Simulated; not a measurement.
# CHClGa (quartet): one geometry, many settings

Aim: run CHClGa (quartet) at one geometry under a spread of methods and options, and see what each costs and gives.

Computed with an electronic-structure code, Gaussian basis. Level: the settings change from run to run.

31 further runs of the same task are left out: 3 for a known fault of the program, 15 that didn't finish, 13 set aside as unsound or not needed.

### Step 1. What is computed

The geometry is a PBE0/def2-TZVP stationary point (not a proven minimum). No spin-orbit coupling is included. The filled d shell of Ga may be among the frozen orbitals whatever the setting's name suggests; the logs give the count.

4 atoms, charge 0, spin multiplicity 4.

Atoms are counted from 1 here; the program's logs count them from 0.

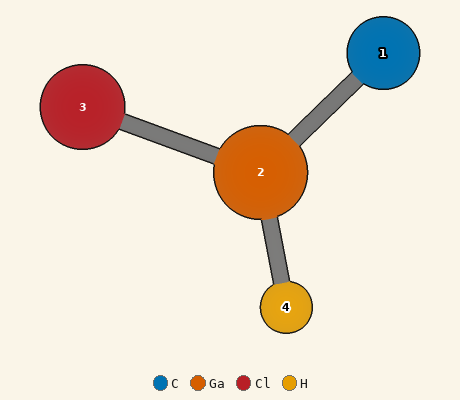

The structure; carbon blue, gallium orange, chlorine red, hydrogen amber; atoms are numbered from 1 in the order of the file.

Coordinates:

```xyz
4
charge 0, multiplicity 4
C     0.0000   -1.1912    1.7290
Ga    0.0000    0.2963    0.4917
Cl    0.0000   -0.2299   -1.5794
H     0.0000    1.7818    0.9363
```

### Step 2. HF/cc-pVDZ

Input file in.yaml:

```yaml
crystal:
  periodic: [false, false, false]
  atoms:
    - {symbol: C, position_ang: [0.000000, -1.191151, 1.729045]}
    - {symbol: Ga, position_ang: [0.000000, 0.296335, 0.491689]}
    - {symbol: Cl, position_ang: [0.000000, -0.229904, -1.579353]}
    - {symbol: H, position_ang: [0.000000, 1.781823, 0.936251]}
basis:
  gaussian: {orbitals: cc-pVDZ}
magnetization: {spin_polarized: false, initial_magnetization: 3}
hamiltonian: {xc: hf}
scf: {lower_state_search: off}
output: {forces: true, orbitals: {seedname: orbitals}}
```

Started as:

```bash
dft run in.yaml --threads 1 --pin off --events-out ev --progress --plain --max-ram 2393MiB
```

Output:

```text
Functional definition: HF
  name "HF"
  cite "Fock, Z. Phys. 61, 126 (1930) doi:10.1007/BF01340294"
  parent pbe
  exchange = exact_x
  correlation = 0
these checks for a lower state are left out or cut short: stability, starts, cluster_reference, orbital_swaps, neighbouring_geometries, increment
694 factors; integrals over basis functions are off by at most 7.2e-4 eV
mean field evaluation 1: about -65879.1225 eV, gradient 1.5e1 eV
mean field evaluation 2: about -65879.1447 eV, gradient 1.5e1 eV
mean field evaluation 4: about -65881.1365 eV, gradient 2.5e0 eV
mean field evaluation 8: about -65881.2864 eV, gradient 5.8e-1 eV
mean field evaluation 16: about -65881.2936 eV, gradient 2.9e-6 eV
mean field -65881.29362820 eV, -2421.0928848917 hartree, gradient 2.9e-6 eV, S^2 3.750000; 0 other end points of the search recorded, 0 dependent functions left out
the calculation of the forces begins
reference -65881.29362820 eV, -2421.0928848917 hartree; 29, 26 occupied and 35, 38 virtual orbitals, 694 factors
Total energy: -65881.29362820 eV, -2421.0928848917 hartree
Atom 0 at     0.000000    -1.191151     1.729045 Å, force    -0.000000    -0.141248     0.136280 eV/Å
Atom 1 at     0.000000     0.296335     0.491689 Å, force     0.000000     0.174948     0.362535 eV/Å
Atom 2 at     0.000000    -0.229904    -1.579353 Å, force    -0.000000    -0.061670    -0.451890 eV/Å
Atom 3 at     0.000000     1.781823     0.936251 Å, force    -0.000000     0.027970    -0.046925 eV/Å
Dipole moment:     0.000000     0.235826     0.295695 e Å
Checks for a lower state left out: stability, starts, cluster_reference, orbital_swaps, neighbouring_geometries, increment
```

Wall time 1.4 s (1 thread of Arm Neoverse V1, shared host).

### Step 3. CCSD on UHF/cc-pVDZ

Edit in.yaml of step 2 so:

```diff
@@ -9,5 +9,4 @@
   gaussian: {orbitals: cc-pVDZ}
-magnetization: {spin_polarized: false, initial_magnetization: 3}
-hamiltonian: {xc: hf}
-scf: {lower_state_search: off}
-output: {forces: true, orbitals: {seedname: orbitals}}
+magnetization: {spin_polarized: true, initial_magnetization: 3}
+correlation: {method: ccsd, electrons: outside_noble_gas}
+output: {forces: true}
```

Launched as before.

Output:

```text
Functional definition: HF
  name "HF"
  cite "Fock, Z. Phys. 61, 126 (1930) doi:10.1007/BF01340294"
  parent pbe
  exchange = exact_x
  correlation = 0
694 factors; integrals over basis functions are off by at most 7.2e-4 eV
mean field evaluation 1: about -65879.3677 eV, gradient 1.1e1 eV
mean field evaluation 2: about -65879.3949 eV, gradient 1.1e1 eV
mean field evaluation 4: about -65881.1169 eV, gradient 2.6e0 eV
mean field evaluation 8: about -65881.3422 eV, gradient 1.3e-1 eV
mean field evaluation 16: about -65879.3679 eV, gradient 1.1e1 eV
mean field evaluation 32: about -65875.2666 eV, gradient 2.0e-1 eV
mean field -65881.34256263 eV, -2421.0946831989 hartree, gradient 2.4e-6 eV, S^2 3.754813; 0 other end points of the search recorded, 0 dependent functions left out
20 core orbitals not correlated: weight in the atoms' cores, before any rotation towards them, 0.986 or more for the frozen orbitals, at most 0.017 for the correlated occupied ones
reference -65881.34256263 eV, -2421.0946831989 hartree; 9, 6 occupied and 35, 38 virtual orbitals, 694 factors
second order -6.71079366 eV of doubles, -0.00000000 eV of singles
cycle   1  -7.42996735 eV  change   -7.2e-1 eV  update   6.8e-2
cycle   2  -7.66910170 eV  change   -2.4e-1 eV  update   2.8e-2
cycle   3  -7.71875664 eV  change   -5.0e-2 eV  update   1.6e-2
cycle   4  -7.72224856 eV  change   -3.5e-3 eV  update   7.5e-3
cycle   5  -7.72297351 eV  change   -7.2e-4 eV  update   2.5e-3
cycle   6  -7.72383343 eV  change   -8.6e-4 eV  update   9.1e-4
cycle   7  -7.72402024 eV  change   -1.9e-4 eV  update   4.1e-4
cycle   8  -7.72404448 eV  change   -2.4e-5 eV  update   1.5e-4
cycle   9  -7.72402991 eV  change    1.5e-5 eV  update   6.7e-5
cycle  10  -7.72401189 eV  change    1.8e-5 eV  update   2.3e-5
cycle  11  -7.72401535 eV  change   -3.5e-6 eV  update   1.0e-5
cycle  12  -7.72401466 eV  change    6.9e-7 eV  update   3.6e-6
cycle  13  -7.72401500 eV  change   -3.4e-7 eV  update   1.6e-6
the calculation of the forces begins
Total energy: -65889.06657763 eV, -2421.3785355146 hartree
Atom 0 at     0.000000    -1.191151     1.729045 Å, force    -0.000000    -0.418885     0.402998 eV/Å
Atom 1 at     0.000000     0.296335     0.491689 Å, force    -0.000000     0.294615     0.018049 eV/Å
Atom 2 at     0.000000    -0.229904    -1.579353 Å, force     0.000000    -0.088278    -0.489094 eV/Å
Atom 3 at     0.000000     1.781823     0.936251 Å, force    -0.000000     0.212548     0.068047 eV/Å
Dipole moment:     0.000000     0.245302     0.209372 e Å
```

It took 8 s on 1 thread of Arm Neoverse V1, shared host.

From the report: ⟨S²⟩ of the determinant 3.755 (pure quartet: 3.75); correlation -7.7240 eV; T1 0.020; largest double amplitude 0.03.

### Step 4. BCCD(T) on UHF/6-31G

Edit in.yaml of step 3 so:

```diff
@@ -8,5 +8,5 @@
 basis:
-  gaussian: {orbitals: cc-pVDZ}
+  gaussian: {orbitals: 6-31G}
 magnetization: {spin_polarized: true, initial_magnetization: 3}
-correlation: {method: ccsd, electrons: outside_noble_gas}
-output: {forces: true}
+correlation: {method: bccd_t, electrons: outside_noble_gas}
+scf: {lower_state_search: off}
```

Same command.

Output:

```text
Functional definition: HF
  name "HF"
  cite "Fock, Z. Phys. 61, 126 (1930) doi:10.1007/BF01340294"
  parent pbe
  exchange = exact_x
  correlation = 0
these checks for a lower state are left out or cut short: stability, starts, cluster_reference, orbital_swaps, neighbouring_geometries, increment
553 factors; integrals over basis functions are off by at most 5.9e-4 eV
mean field evaluation 1: about -65869.8976 eV, gradient 1.1e1 eV
mean field evaluation 2: about -65869.9535 eV, gradient 1.1e1 eV
mean field evaluation 4: about -65871.6606 eV, gradient 2.9e0 eV
mean field evaluation 8: about -65871.9015 eV, gradient 2.6e-1 eV
mean field -65871.90329151 eV, -2420.7477963832 hartree, gradient 7.7e-6 eV, S^2 3.754639; 0 other end points of the search recorded, 0 dependent functions left out
20 core orbitals not correlated: weight in the atoms' cores, before any rotation towards them, 0.971 or more for the frozen orbitals, at most 0.030 for the correlated occupied ones
reference -65871.90329151 eV, -2420.7477963832 hartree; 9, 6 occupied and 24, 27 virtual orbitals, 553 factors
second order -2.76276483 eV of doubles, -0.00000000 eV of singles
cycle   1  -3.17553279 eV  change   -4.1e-1 eV  update   6.9e-2
cycle   2  -3.34546969 eV  change   -1.7e-1 eV  update   2.7e-2
cycle   3  -3.39292792 eV  change   -4.7e-2 eV  update   1.5e-2
cycle   4  -3.39156490 eV  change    1.4e-3 eV  update   6.4e-3
cycle   5  -3.39061569 eV  change    9.5e-4 eV  update   2.4e-3
cycle   6  -3.39106456 eV  change   -4.5e-4 eV  update   8.7e-4
cycle   7  -3.39088146 eV  change    1.8e-4 eV  update   3.6e-4
cycle   8  -3.39095991 eV  change   -7.8e-5 eV  update   1.2e-4
cycle   9  -3.39097726 eV  change   -1.7e-5 eV  update   5.8e-5
cycle  10  -3.39095427 eV  change    2.3e-5 eV  update   2.4e-5
cycle  11  -3.39095109 eV  change    3.2e-6 eV  update   1.0e-5
perturbative correction -0.09125991 eV, -0.0033537399 hartree
Total energy: -65875.38550251 eV, -2420.8757652774 hartree
Checks for a lower state left out: stability, starts, cluster_reference, orbital_swaps, neighbouring_geometries, increment
```

It took 1.8 s on 1 thread of Arm Neoverse V1, shared host.

From the report: ⟨S²⟩ of the determinant 3.755 (pure quartet: 3.75); correlation -3.4822 eV; largest double amplitude 0.03.

### Step 5. BCCD(T) on UHF/cc-pVDZ

Edit in.yaml of step 4 so:

```diff
@@ -8,5 +8,4 @@
 basis:
-  gaussian: {orbitals: 6-31G}
+  gaussian: {orbitals: cc-pVDZ}
 magnetization: {spin_polarized: true, initial_magnetization: 3}
 correlation: {method: bccd_t, electrons: outside_noble_gas}
-scf: {lower_state_search: off}
```

The command is unchanged.

Output:

```text
Functional definition: HF
  name "HF"
  cite "Fock, Z. Phys. 61, 126 (1930) doi:10.1007/BF01340294"
  parent pbe
  exchange = exact_x
  correlation = 0
694 factors; integrals over basis functions are off by at most 7.2e-4 eV
mean field evaluation 1: about -65879.3677 eV, gradient 1.1e1 eV
mean field evaluation 2: about -65879.3949 eV, gradient 1.1e1 eV
mean field evaluation 4: about -65881.1169 eV, gradient 2.6e0 eV
mean field evaluation 8: about -65881.3422 eV, gradient 1.3e-1 eV
mean field evaluation 16: about -65879.3679 eV, gradient 1.1e1 eV
mean field evaluation 32: about -65875.2666 eV, gradient 2.0e-1 eV
mean field -65881.34256263 eV, -2421.0946831989 hartree, gradient 2.4e-6 eV, S^2 3.754813; 0 other end points of the search recorded, 0 dependent functions left out
20 core orbitals not correlated: weight in the atoms' cores, before any rotation towards them, 0.986 or more for the frozen orbitals, at most 0.017 for the correlated occupied ones
reference -65881.34256263 eV, -2421.0946831989 hartree; 9, 6 occupied and 35, 38 virtual orbitals, 694 factors
second order -6.71079366 eV of doubles, -0.00000000 eV of singles
cycle   1  -7.44703832 eV  change   -7.4e-1 eV  update   6.8e-2
cycle   2  -7.67916284 eV  change   -2.3e-1 eV  update   2.9e-2
cycle   3  -7.72379399 eV  change   -4.5e-2 eV  update   1.7e-2
cycle   4  -7.71922308 eV  change    4.6e-3 eV  update   8.7e-3
cycle   5  -7.71669334 eV  change    2.5e-3 eV  update   3.0e-3
cycle   6  -7.71702376 eV  change   -3.3e-4 eV  update   1.1e-3
cycle   7  -7.71726895 eV  change   -2.5e-4 eV  update   4.6e-4
cycle   8  -7.71729054 eV  change   -2.2e-5 eV  update   1.7e-4
cycle   9  -7.71722888 eV  change    6.2e-5 eV  update   7.5e-5
cycle  10  -7.71721767 eV  change    1.1e-5 eV  update   2.7e-5
cycle  11  -7.71722515 eV  change   -7.5e-6 eV  update   1.2e-5
perturbative correction -0.18240284 eV, -0.0067031806 hartree
Total energy: -65889.24219062 eV, -2421.3849891728 hartree
```

Run time: 3.8 s. Hardware: 1 thread of Arm Neoverse V1, shared host.

From the report: ⟨S²⟩ of the determinant 3.755 (pure quartet: 3.75); correlation -7.8996 eV; largest double amplitude 0.03.

### Step 6. HF/STO-3G

Edit in.yaml of step 5 so:

```diff
@@ -8,4 +8,5 @@
 basis:
-  gaussian: {orbitals: cc-pVDZ}
+  gaussian: {orbitals: STO-3G}
 magnetization: {spin_polarized: true, initial_magnetization: 3}
-correlation: {method: bccd_t, electrons: outside_noble_gas}
+hamiltonian: {xc: hf}
+output: {orbitals: {seedname: orbitals}}
```

Launched as before.

Output:

```text
Functional definition: HF
  name "HF"
  cite "Fock, Z. Phys. 61, 126 (1930) doi:10.1007/BF01340294"
  parent pbe
  exchange = exact_x
  correlation = 0
353 factors; integrals over basis functions are off by at most 5.2e-5 eV
mean field evaluation 1: about -65123.5047 eV, gradient 1.5e1 eV
mean field evaluation 2: about -65123.5281 eV, gradient 1.5e1 eV
mean field evaluation 4: about -65126.1678 eV, gradient 3.3e0 eV
mean field evaluation 8: about -65126.8791 eV, gradient 2.4e-1 eV
mean field evaluation 16: about -65128.0008 eV, gradient 3.0e0 eV
mean field evaluation 32: about -65128.6060 eV, gradient 6.6e-1 eV
mean field evaluation 64: about -65128.6655 eV, gradient 4.1e-1 eV
mean field evaluation 96: about -65128.7220 eV, gradient 4.5e-1 eV
mean field evaluation 128: about -65128.6500 eV, gradient 7.6e-2 eV
mean field evaluation 160: about -65128.6661 eV, gradient 9.3e-1 eV
mean field evaluation 192: about -65128.6878 eV, gradient 3.0e-2 eV
mean field evaluation 224: about -65126.2092 eV, gradient 2.4e0 eV
mean field evaluation 256: about -65124.3153 eV, gradient 1.6e1 eV
mean field evaluation 288: about -65128.7270 eV, gradient 4.7e-2 eV
mean field evaluation 320: about -65128.7098 eV, gradient 9.1e-2 eV
mean field -65128.75036845 eV, -2393.4374301879 hartree, gradient 7.2e-6 eV, S^2 4.545405; 3 other end points of the search recorded, 0 dependent functions left out
reference -65128.75036845 eV, -2393.4374301879 hartree; 29, 26 occupied and 4, 7 virtual orbitals, 353 factors
Total energy: -65128.75036845 eV, -2393.4374301879 hartree
```

Run time: 2.4 s. Hardware: 1 thread of Arm Neoverse V1, shared host.

From the report: ⟨S²⟩ of the determinant 4.545 (pure quartet: 3.75). The determinant is far from a pure spin state, so its energy mixes those of several spin states (harmless only where they are near-degenerate, as at dissociation).

### Step 7. HF/cc-pVDZ

Edit in.yaml of step 6 so:

```diff
@@ -8,4 +8,4 @@
 basis:
-  gaussian: {orbitals: STO-3G}
-magnetization: {spin_polarized: true, initial_magnetization: 3}
+  gaussian: {orbitals: cc-pVDZ, point_charges: [{charge: 0.50, position_ang: [4.207, -0.244, -0.435]}]}
+magnetization: {spin_polarized: false, initial_magnetization: 3}
 hamiltonian: {xc: hf}
```

Launched as before.

Output:

```text
Functional definition: HF
  name "HF"
  cite "Fock, Z. Phys. 61, 126 (1930) doi:10.1007/BF01340294"
  parent pbe
  exchange = exact_x
  correlation = 0
694 factors; integrals over basis functions are off by at most 7.2e-4 eV
mean field evaluation 1: about -65879.0303 eV, gradient 1.5e1 eV
mean field evaluation 2: about -65879.0533 eV, gradient 1.5e1 eV
mean field evaluation 4: about -65881.0616 eV, gradient 2.6e0 eV
mean field evaluation 8: about -65881.2165 eV, gradient 6.2e-1 eV
mean field evaluation 16: about -65804.1986 eV, gradient 1.8e2 eV
mean field -65881.22438820 eV, -2421.0903403684 hartree, gradient 4.7e-5 eV, S^2 3.750000; 0 other end points of the search recorded, 0 dependent functions left out
reference -65881.22438820 eV, -2421.0903403684 hartree; 29, 26 occupied and 35, 38 virtual orbitals, 694 factors
Total energy: -65881.22438820 eV, -2421.0903403684 hartree
```

Wall time 1.2 s (1 thread of Arm Neoverse V1, shared host).

### Step 8. MP2 on ROHF/cc-pVDZ

Edit in.yaml of step 7 so:

```diff
@@ -8,5 +8,5 @@
 basis:
-  gaussian: {orbitals: cc-pVDZ, point_charges: [{charge: 0.50, position_ang: [4.207, -0.244, -0.435]}]}
+  gaussian: {orbitals: cc-pVDZ}
 magnetization: {spin_polarized: false, initial_magnetization: 3}
-hamiltonian: {xc: hf}
-output: {orbitals: {seedname: orbitals}}
+correlation: {method: mp2, electrons: outside_noble_gas}
+output: {forces: true}
```

Same command.

Output:

```text
Functional definition: HF
  name "HF"
  cite "Fock, Z. Phys. 61, 126 (1930) doi:10.1007/BF01340294"
  parent pbe
  exchange = exact_x
  correlation = 0
694 factors; integrals over basis functions are off by at most 7.2e-4 eV
mean field evaluation 1: about -65879.1225 eV, gradient 1.5e1 eV
mean field evaluation 2: about -65879.1447 eV, gradient 1.5e1 eV
mean field evaluation 4: about -65881.1365 eV, gradient 2.5e0 eV
mean field evaluation 8: about -65881.2864 eV, gradient 5.8e-1 eV
mean field evaluation 16: about -65881.2936 eV, gradient 2.9e-6 eV
mean field -65881.29362820 eV, -2421.0928848917 hartree, gradient 2.9e-6 eV, S^2 3.750000; 0 other end points of the search recorded, 0 dependent functions left out
20 core orbitals not correlated: weight in the atoms' cores, before any rotation towards them, 0.987 or more for the frozen orbitals, at most 0.017 for the correlated occupied ones
reference -65881.29362820 eV, -2421.0928848917 hartree; 9, 6 occupied and 35, 38 virtual orbitals, 694 factors
second order -6.72130371 eV of doubles, -0.03111449 eV of singles
the calculation of the forces begins
mean field evaluation 32: about -65881.2936 eV, gradient 2.9e-6 eV
Total energy: -65888.04604641 eV, -2421.3410316838 hartree
Atom 0 at     0.000000    -1.191151     1.729045 Å, force    -0.000000    -0.367417     0.349703 eV/Å
Atom 1 at     0.000000     0.296335     0.491689 Å, force     0.000000     0.307134     0.052171 eV/Å
Atom 2 at     0.000000    -0.229904    -1.579353 Å, force    -0.000000    -0.072168    -0.432899 eV/Å
Atom 3 at     0.000000     1.781823     0.936251 Å, force    -0.000000     0.132450     0.031025 eV/Å
Dipole moment:     0.000000     0.235269     0.221372 e Å
```

Wall time 3.4 s (1 thread of Arm Neoverse V1, shared host).

### Step 9. CCSD on ROHF/cc-pVDZ

Edit in.yaml of step 8 so:

```diff
@@ -10,3 +10,4 @@
 magnetization: {spin_polarized: false, initial_magnetization: 3}
-correlation: {method: mp2, electrons: outside_noble_gas}
+correlation: {method: ccsd, electrons: outside_noble_gas}
+scf: {lower_state_search: full}
 output: {forces: true}
```

The command is unchanged.

Output:

```text
Functional definition: HF
  name "HF"
  cite "Fock, Z. Phys. 61, 126 (1930) doi:10.1007/BF01340294"
  parent pbe
  exchange = exact_x
  correlation = 0
694 factors; integrals over basis functions are off by at most 7.2e-4 eV
mean field evaluation 1: about -65879.1225 eV, gradient 1.5e1 eV
mean field evaluation 2: about -65879.1447 eV, gradient 1.5e1 eV
mean field evaluation 4: about -65881.1365 eV, gradient 2.5e0 eV
mean field evaluation 8: about -65881.2864 eV, gradient 5.8e-1 eV
mean field evaluation 16: about -65881.2936 eV, gradient 2.9e-6 eV
mean field evaluation 32: about -65805.9763 eV, gradient 1.8e2 eV
mean field evaluation 64: about -65801.3345 eV, gradient 1.6e2 eV
mean field evaluation 96: about -65804.2797 eV, gradient 1.8e2 eV
mean field evaluation 128: about -65881.2936 eV, gradient 2.9e-4 eV
mean field evaluation 160: about -65881.2914 eV, gradient 4.4e-1 eV
mean field -65881.29362820 eV, -2421.0928848917 hartree, gradient 2.9e-6 eV, S^2 3.750000; 6 other end points of the search recorded, 0 dependent functions left out
mean field evaluation 192: about -65881.3278 eV, gradient 5.4e-1 eV
20 core orbitals not correlated: weight in the atoms' cores, before any rotation towards them, 0.987 or more for the frozen orbitals, at most 0.017 for the correlated occupied ones
reference -65881.29362820 eV, -2421.0928848917 hartree; 9, 6 occupied and 35, 38 virtual orbitals, 694 factors
second order -6.72130371 eV of doubles, -0.03111449 eV of singles
cycle   1  -7.48110193 eV  change   -7.3e-1 eV  update   6.8e-2
cycle   2  -7.71942098 eV  change   -2.4e-1 eV  update   2.8e-2
cycle   3  -7.76508654 eV  change   -4.6e-2 eV  update   1.5e-2
cycle   4  -7.76828560 eV  change   -3.2e-3 eV  update   7.5e-3
cycle   5  -7.76918557 eV  change   -9.0e-4 eV  update   2.5e-3
cycle   6  -7.77011588 eV  change   -9.3e-4 eV  update   8.9e-4
cycle   7  -7.77034685 eV  change   -2.3e-4 eV  update   4.0e-4
cycle   8  -7.77037319 eV  change   -2.6e-5 eV  update   1.5e-4
cycle   9  -7.77035809 eV  change    1.5e-5 eV  update   6.7e-5
cycle  10  -7.77033883 eV  change    1.9e-5 eV  update   2.3e-5
cycle  11  -7.77034205 eV  change   -3.2e-6 eV  update   1.0e-5
cycle  12  -7.77034120 eV  change    8.6e-7 eV  update   3.6e-6
cycle  13  -7.77034162 eV  change   -4.2e-7 eV  update   1.6e-6
the calculation of the forces begins
Total energy: -65889.06396982 eV, -2421.3784396793 hartree
Atom 0 at     0.000000    -1.191151     1.729045 Å, force    -0.000000    -0.421383     0.404878 eV/Å
Atom 1 at     0.000000     0.296335     0.491689 Å, force     0.000000     0.297338     0.016079 eV/Å
Atom 2 at     0.000000    -0.229904    -1.579353 Å, force    -0.000000    -0.088327    -0.488891 eV/Å
Atom 3 at     0.000000     1.781823     0.936251 Å, force     0.000000     0.212372     0.067935 eV/Å
Dipole moment:    -0.000000     0.245103     0.209487 e Å
```

It took 11 s on 1 thread of Arm Neoverse V1, shared host.

From the report: correlation -7.7703 eV; T1 0.021; largest double amplitude 0.03.

### Step 10. The runs in one table

Where basis and cores are those of an earlier UCCSDT(Q)/cc-pVDZ run (-65889.2856 eV), and the state is the same kind, the miss against it is given.

| level | correlated | functions | energy (eV) | from UCCSDT(Q) (meV) | time |
| --- | --- | --- | --- | --- | --- |
| HF/cc-pVDZ |  | 64 | -65881.2936 | 7991.9 | 1.4 s |
| CCSD on UHF/cc-pVDZ | outside noble gas | 64 | -65889.0666 | 219.0 | 8 s |
| BCCD(T) on UHF/6-31G | outside noble gas | 53 | -65875.3855 |  | 1.8 s |
| BCCD(T) on UHF/cc-pVDZ | outside noble gas | 64 | -65889.2422 | 43.4 | 3.8 s |
| HF/STO-3G |  | 33 | -65128.7504 |  | 2.4 s |
| HF/cc-pVDZ (beside a point charge) |  | 64 | -65881.2244 |  | 1.2 s |
| MP2 on ROHF/cc-pVDZ | outside noble gas | 64 | -65888.0460 | 1239.5 | 3.4 s |
| CCSD on ROHF/cc-pVDZ | outside noble gas | 64 | -65889.0640 | 221.6 | 11 s |

### Step 11. Summary of results

```
quantity                                      value
    runs                                          8
quickest  HF/cc-pVDZ (beside a point charge), 1.2 s
 slowest                 CCSD on ROHF/cc-pVDZ, 11 s
```

What this shows: Total energies in different bases, with other cores or another treatment of relativity can't be set against each other. CCSD on ROHF/cc-pVDZ took 9 times as long as HF/cc-pVDZ (beside a point charge); the jobs differ in more than the method. Among the correlated runs with a miss given, it spans +43 to +1240 meV. Hartree-Fock, CASSCF and CASCI lack dynamic correlation by design.
